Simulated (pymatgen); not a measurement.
# The Debye–Waller factor in a powder pattern: Li₃Cr₂P₃O₁₂

Li₃Cr₂P₃O₁₂ (space group P1, No. 1), with a = 8.368 Å, b = 8.378 Å, c = 8.980 Å, α = 62.3°, β = 90.0° and γ = 60.1° (computed by DFT). The lines were computed for X-rays of 0.8266 Å by kinematic theory, once with the atoms at rest and then with B factors that average 0.46 Å², 0.93 Å² and 1.85 Å². Each pattern is scaled to its strongest line; the right panel compares each line with its height for atoms at rest, relative to the line at the lowest angle.

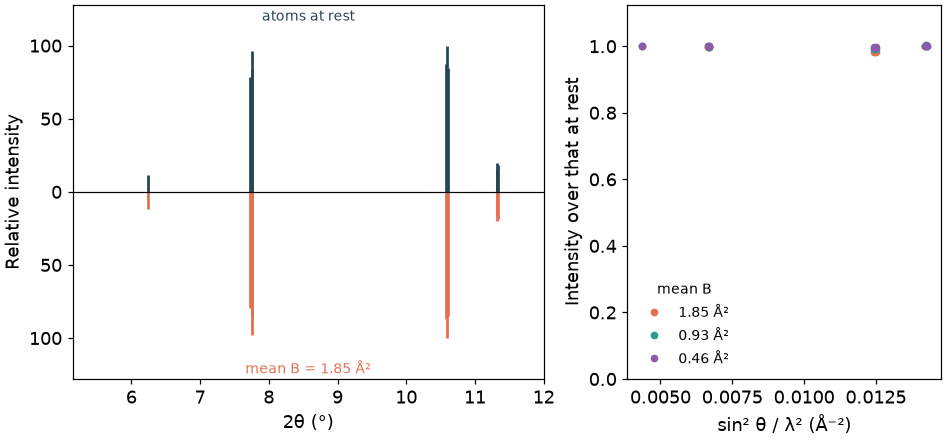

Thermal motion leaves every line where it is and weakens it by exp(−2B sin² θ/λ²), the more the higher the angle. (210) at 11.34°, the line at the highest angle that all runs share, keeps 100 % of its intensity when B averages 1.85 Å², measured against (001) at 6.25°. The formula with that mean B gives 96 %. The difference comes from the atoms' unlike B factors, which weigh differently in each line. The run says nothing on whether this crystal structure is the stable one.

Run times and hardware (pymatgen, X-ray powder pattern, Li3Cr2P3O12): 4 runs, 2.5 to 4.5 s each, on 1 thread of Arm Neoverse N1, shared host.
